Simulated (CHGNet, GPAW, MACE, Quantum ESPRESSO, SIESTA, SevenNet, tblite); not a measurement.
# Running Pmmn (COD entry) TiNCl, displaced supercell (72 atoms) with tblite

How near does tblite come to plane waves for Pmmn (COD entry) TiNCl, displaced supercell (72 atoms)?

Program: tblite 0.8.0. Level of theory: the method is named at each step. Results are calculated unless marked as measured.

### 1. The starting structure

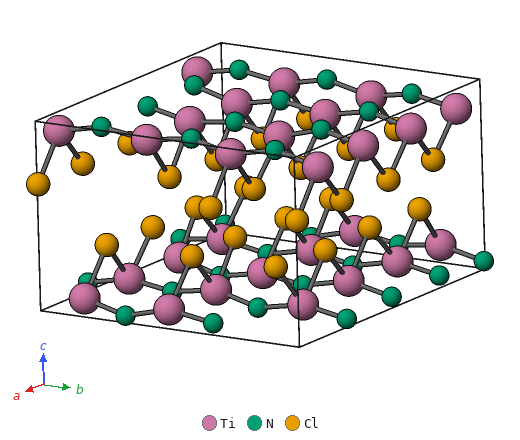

The starting structure, seen slightly off an axis (titanium pink, nitrogen teal, chlorine orange). Bonds to atoms that aren't drawn are left out. Some periodic images of atoms are drawn too.

The cell holds 72 atoms: 24 Ti, 24 N and 24 Cl. Its edges and angles: a = 13.553 Å, b = 12.283 Å, c = 7.803 Å, α = 90.0°, β = 90.0°, γ = 90.0°. It derives from TiNCl (Pmmn (measured, COD)), repeated 4×3×1. Pmmn (COD entry) TiNCl (cell 3.258, 3.937, 7.803, 90, 90, 90), 4 x 3 x 1 conventional cells, biaxial (x, y) strain +4 %; every coordinate displaced by a Gaussian of 0.03 Å. Then every atom was moved at random, 0.05 Å r.m.s. a Cartesian component.

The yardstick, on the same geometry:

* method: Kohn-Sham DFT, PBE, SSSP efficiency 1.3.0 pseudopotentials, plane waves (Quantum ESPRESSO 7.5); sssp-pbe-1.3.0-efficiency, cutoffs 60/480 Ry, Γ point
* r.m.s. force component: 0.8322 eV/Å
* longest force: 3.915 eV/Å
* pressure: -5.806 GPa
* gap (highest filled to lowest empty level): 0.6394 eV
* time: 19 min on 1 thread of Arm Neoverse V2, shared host
* CPU time: 19 min

### 2. GFN1-xTB

Method: GFN1-xTB tight binding, diagonalisation.

The input, run.py:

```python
import numpy as np
from ase.io import read
from tblite.ase import TBLite

atoms = read("structure.xyz")
atoms.calc = TBLite(method="GFN1-xTB", electronic_temperature=580, accuracy=1.0, max_iterations=250, mixer_damping=0.4, verbosity=1)
energy = atoms.get_potential_energy()
forces = atoms.get_forces()
print(f"energy {energy:.6f} eV")
print("forces (eV/A)")
for i, (a, f) in enumerate(zip(atoms, forces)):
    print(f"{i:4d} {a.symbol:2s} {f[0]:10.5f} {f[1]:10.5f} {f[2]:10.5f}")
stress = -atoms.get_stress(voigt=False) * 160.21766
print("stress (GPa, compression positive)")
for row in stress:
    print(" ".join(f"{x:10.4f}" for x in row))
print("charges (e)")
print(np.array2string(atoms.get_charges(), precision=4, suppress_small=True, max_line_width=110, threshold=100000))
```

The input, structure.xyz:

```xyz
72
Lattice="13.55328 0.00000 0.00000 0.00000 12.28344 0.00000 0.00000 0.00000 7.80300" Properties=species:S:1:pos:R:3 pbc="T T T"
Ti 13.48551 2.07013 0.74448
Ti 1.74377 12.26981 6.99859
N 1.70012 1.95982 7.33373
N 0.04771 12.25875 0.32094
Cl 1.70446 2.14149 2.51467
Cl 13.48863 0.01130 5.19446
Ti 0.02575 6.14025 0.80894
Ti 1.67125 4.06975 7.02668
N 1.71056 6.12526 7.44289
N 0.02616 4.05231 0.29893
Cl 1.70704 6.16923 2.53566
Cl 0.09216 4.11974 5.19305
Ti 0.05503 10.23174 0.74191
Ti 1.67451 8.19428 7.00085
N 1.75474 10.18371 7.36822
N 13.55220 8.20460 0.49018
Cl 1.70473 10.35973 2.62072
Cl 0.02968 8.25005 5.25579
Ti 3.53226 2.12626 0.82298
Ti 4.96890 12.21625 6.94592
N 5.05998 2.01227 7.50274
N 3.29290 12.26121 0.50400
Cl 5.19958 2.06018 2.50531
Cl 3.37287 12.17633 5.27779
Ti 3.34739 6.23532 0.83422
Ti 5.07625 4.03143 6.99188
N 5.06784 6.10487 7.38702
N 3.29860 4.11679 0.39101
Cl 5.01471 6.19761 2.52708
Cl 3.42139 4.12625 5.16996
Ti 3.35796 10.33197 0.86153
Ti 5.14916 8.27720 7.07802
N 5.04345 10.29365 7.43517
N 3.35552 8.18790 0.42441
Cl 5.03857 10.16258 2.63624
Cl 3.40445 8.18814 5.25197
Ti 6.61603 2.09445 0.79138
Ti 8.47473 12.23504 7.08419
N 8.46335 2.01719 7.44984
N 6.70413 12.21711 0.43658
Cl 8.59495 2.18080 2.52232
Cl 6.79141 12.28086 5.28560
Ti 6.80036 6.17697 0.69626
Ti 8.49669 4.03130 7.06515
N 8.48693 6.16309 7.32788
N 6.83587 4.16261 0.33959
Cl 8.57367 6.07158 2.58560
Cl 6.73110 4.08842 5.11175
Ti 6.77583 10.24156 0.86660
Ti 8.43000 8.21688 6.95872
N 8.43285 10.23849 7.48932
N 6.85403 8.10375 0.44235
Cl 8.54792 10.33271 2.55720
Cl 6.82435 8.13901 5.27327
Ti 10.16157 2.02689 0.76079
Ti 11.87715 0.00909 7.01154
[... 12 atom lines left out ...]
N 11.81358 10.23604 7.45631
N 10.21728 8.15068 0.32952
Cl 11.78756 10.09539 2.62368
Cl 10.19098 8.09958 5.20148
```

On the command line:

```sh
OMP_NUM_THREADS=1 python run.py > output.txt
```

Log:

```text
------------------------------------------------------------
  cycle        total energy    energy error   density error
------------------------------------------------------------
      1     -176.6259694250  -1.7652910E+02   1.1993063E+00
      2     -228.5640397473  -5.1938070E+01   2.5775568E+00
      3     -171.3257303920   5.7238309E+01   8.9097260E-01
      4      17.55071713256   1.8887645E+02   1.6654749E+00
      5     -189.5047872395  -2.0705550E+02   7.1944356E-01
      6     -104.5655683298   8.4939219E+01   1.1808088E+00
      7     -180.3494251436  -7.5783857E+01   7.3421854E-01
      8     -197.3053505565  -1.6955925E+01   6.6361662E-01
      9     -206.1503246648  -8.8449741E+00   5.4172663E-01
     10     -205.9828900683   1.6743460E-01   4.6405860E-01
     11     -205.6816294957   3.0126057E-01   4.4352013E-01
     12     -208.3845795472  -2.7029501E+00   3.7199830E-01
     13     -210.2660031133  -1.8814236E+00   2.3603495E-01
     14     -210.1586497693   1.0735334E-01   2.1197521E-01
     15     -210.7061666582  -5.4751689E-01   1.6099056E-01
     16     -210.8818054458  -1.7563879E-01   1.6283979E-01
     17     -211.3315697450  -4.4976430E-01   1.0253638E-01
     18     -211.5044049622  -1.7283522E-01   7.9543929E-02
     19     -211.4915408079   1.2864154E-02   6.9052784E-02
     20     -211.5103653800  -1.8824572E-02   6.4625972E-02
     21     -211.5504211658  -4.0055786E-02   5.5096086E-02
     22     -211.5654801375  -1.5058972E-02   4.5014564E-02
     23     -211.5717234036  -6.2432661E-03   4.1401784E-02
     24     -211.5824094283  -1.0686025E-02   2.9989298E-02
[...]
45     -211.6178931656  -2.9505321E-06   1.4283250E-04
     46     -211.6178939019  -7.3621581E-07   9.3633016E-05
     47     -211.6178940773  -1.7542973E-07   8.2787906E-05
     48     -211.6178942005  -1.2316576E-07   7.0796396E-05
     49     -211.6178944071  -2.0666226E-07   4.6012556E-05
     50     -211.6178944657  -5.8609515E-08   3.4530214E-05
     51     -211.6178945073  -4.1567716E-08   2.5452472E-05
     52     -211.6178945422  -3.4945856E-08   1.5970803E-05
------------------------------------------------------------
energy -5758.416218 eV
forces (eV/A)
   0 Ti    0.21065   -0.28749   -1.10227
   1 Ti   -0.51235    0.66909    1.45769
   2 N     0.05761    0.22261    0.14142
   3 N    -0.37665   -0.26194    0.02496
   4 Cl    0.09620   -0.06881   -0.31594
   5 Cl    0.19315   -0.06433    0.41346
   6 Ti    0.23835    0.45615   -1.33892
   7 Ti    0.27187   -0.26772    0.72465
   8 N    -0.54014    0.36144    0.19291
   9 N    -0.37329    0.37385    0.42207
  10 Cl   -0.27358   -0.06010    0.15022
  11 Cl   -0.40373    0.04581    0.54623
  12 Ti   -0.08246   -0.04937   -0.60554
  13 Ti    0.26216    0.03862    1.30531
  14 N    -0.36782   -0.04850    0.46667
  15 N     0.07442   -0.17408   -0.45283
  16 Cl   -0.22904   -0.10534   -0.47870
  17 Cl   -0.05782   -0.06014    0.24785
  18 Ti   -1.13925    0.19062   -1.25941
  19 Ti    0.64077   -0.57949    2.16994
  20 N    -0.07739    0.17171   -0.62114
  21 N     0.50978   -0.20161   -0.46581
  22 Cl   -0.49911    0.02564    1.03067
  23 Cl   -0.03466    0.07886   -0.35450
[...]
64 Cl    0.35500   -0.04629   -0.28038
  65 Cl    0.27841    0.01150    0.91605
  66 Ti   -0.14521   -0.40495   -0.40156
  67 Ti   -0.63285   -0.25935    0.97136
  68 N     0.43027    0.30434   -0.10302
  69 N    -0.24509    0.13738    0.06164
  70 Cl    0.35426    0.21757   -0.74329
  71 Cl    0.02275    0.19076    0.46985
stress (GPa, compression positive)
  -10.4477    -0.0529    -0.0707
   -0.0529   -12.5057    -0.0539
   -0.0707    -0.0539    -8.2371
charges (e)
[ 0.6178  0.6036 -0.4881 -0.4939 -0.1445 -0.1283  0.6151  0.6306 -0.4967 -0.4958 -0.0852 -0.1516  0.6211
  0.6205 -0.5008 -0.4986 -0.1131 -0.114   0.5995  0.6165 -0.5074 -0.4932 -0.0426 -0.0748  0.6206  0.6307
 -0.4894 -0.4979 -0.1345 -0.1444  0.6162  0.6154 -0.4993 -0.498  -0.1303 -0.133   0.6064  0.6099 -0.4925
 -0.4923 -0.1344 -0.1268  0.6069  0.6267 -0.4861 -0.4951 -0.1311 -0.1619  0.6223  0.63   -0.4979 -0.5002
 -0.1257 -0.0881  0.616   0.6253 -0.4945 -0.4939 -0.1195 -0.1244  0.6206  0.6211 -0.4919 -0.4941 -0.1135
 -0.1349  0.6079  0.6105 -0.4962 -0.4795 -0.1442 -0.1375]
```

Banners, paths, timers and routine set-up lines are dropped from the logs unmarked, and long logs keep their key lines alone; longer cuts are marked.

Numbers from this run, and their distance from the reference:

| Property | Result |
| --- | --- |
| r.m.s. force component | 0.531 eV/Å |
| r.m.s. difference of force components | 428.1 meV/Å |
| longest difference of force vectors | 1882 meV/Å |
| force difference over r.m.s. force | 51.45 % |
| slope of forces against the reference's | 0.5712 |
| correlation of force components | 0.8953 |
| pressure | -10.4 GPa |
| pressure difference | -4.591 GPa |

Length of the force difference by element (eV/Å):

```csv
element,atoms,mean,most
Cl,24,0.54,1.1
N,24,0.62,1.4
Ti,24,0.80,1.9
```

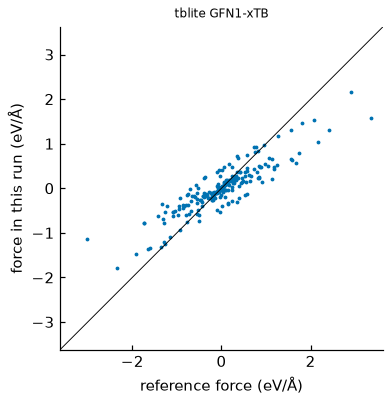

Force components against those of the reference; the line marks equality.

The surroundings of Ti20, which bears the longest force, nearest first, numbered as they follow in the input and with coordinates relative to it.

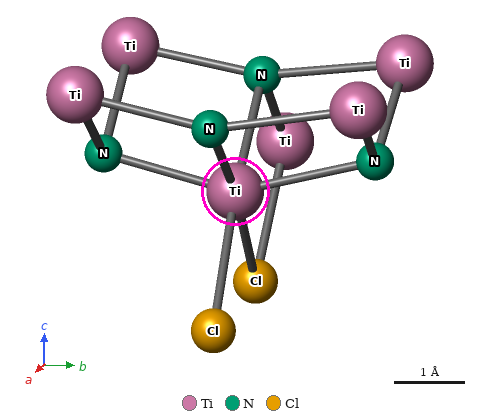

The atoms of the table, within 3.2 Å (arrows a, b, c point along x, y, z); some may hide others; the central atom is ringed.

```csv
atom,x,y,z,distance (Å),Mulliken charge (e),Fx,Fy,Fz (eV/Å)
Ti20,0.00,0.00,0.00,0.00,0.62,0.64,-0.58,2.17
N33,0.07,-1.92,0.49,1.99,-0.50,-0.04,-0.17,-0.15
N21,0.09,2.08,0.56,2.15,-0.51,-0.08,0.17,-0.62
N22,-1.68,0.04,1.36,2.16,-0.49,0.51,-0.20,-0.47
N40,1.74,0.00,1.29,2.16,-0.49,0.00,0.04,-0.14
Cl24,-1.60,-0.04,-1.67,2.31,-0.07,-0.03,0.08,-0.35
Cl42,1.82,0.06,-1.66,2.47,-0.13,-0.17,0.00,0.23
Ti31,-1.61,-1.88,1.72,3.02,0.62,-0.21,0.08,-1.31
Ti19,-1.44,2.19,1.68,3.11,0.60,-1.14,0.19,-1.26
Ti37,1.65,2.16,1.65,3.18,0.61,1.57,-0.19,-1.48
Ti49,1.81,-1.97,1.72,3.18,0.62,0.48,0.67,-1.21
Ti2,-3.23,0.05,0.05,3.23,0.60,-0.51,0.67,1.46
```

Atoms are counted from 1 here, from 0 in the log.

Forces lie 51 % from the reference's.

### 3. Summary of results

```
force difference from the reference : tblite GFN1-xTB, 51 %
```

**Reading.** Tight binding differs by 51 % (tblite GFN1-xTB); it is another model, with fitted parameters of its own, and the xTB methods hold dispersion. Its pressure misses by -4.6 GPa. Periodic xTB results under one method name differ between programs and library versions. The reference's pressure holds the uncorrected Pulay stress of its 60 Ry basis, so small pressure differences, and their order, may be the reference's own error. The reference's stress is far from hydrostatic: its diagonal is -7.7, -10.2, 0.4 GPa, compression counted positive. The reference's pressure of -5.8 GPa belongs to a cell and atoms that aren't relaxed at this level. The runs have no spin polarisation, so any moments at edges, vacancies or dangling bonds can't form. The electronic-structure runs sample only Γ, in a cell whose shortest periodic width is 8 Å.

[Also dropped from logs without a mark: logging warnings of Python, and SIESTA's first energy breakdown and zero terms.]

[Logs are printed without paths, hosts, clocks, repeated set-up lines and the standing remarks that a program may print on its own settings, such as how far it seeks lower states.]

[Hosts, paths, dates, database ids (printed as entryN), source tags and the programs' standing remarks are cut or masked in the printed files.]
